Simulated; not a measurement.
# Counting the atoms in a cell of MoP₂

MoP₂, orthorhombic, space group Cmc2₁ (No. 36), with a = 3.124 Å, b = 11.139 Å and c = 4.954 Å. Cell and atoms were relaxed with PBEsol.

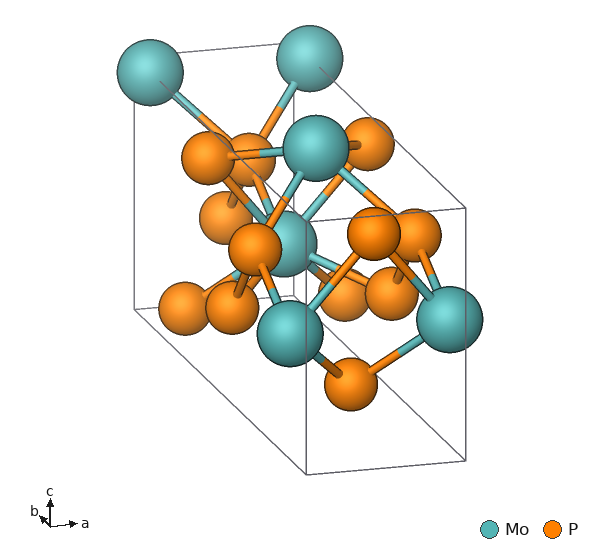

An atom on a face belongs half to this cell, one on an edge a quarter and one at a corner an eighth, since the neighbouring cells share it. That gives:

| element | place | drawn | share of each | atoms |
| --- | --- | --- | --- | --- |
| Mo | on a face | 4 | 1/2 | 2 |
| Mo | inside | 2 | 1 | 2 |
| P | on a face | 8 | 1/2 | 4 |
| P | inside | 4 | 1 | 4 |

So the cell holds 4 Mo and 8 P, which is four formula units of MoP₂.

Its volume is 172.37 Å³ and the atoms in it weigh 631.59 u, so the density is 631.59 × 1.6605 / 172.37 = 6.08 g/cm³.

Measured cost: 3.6 min on 1 thread of Intel Xeon 6975P-C (Granite Rapids), shared host (cell relaxation, PBEsol, MoP2, 6 atoms, k-mesh 13×13×8, cutoff 420 eV).
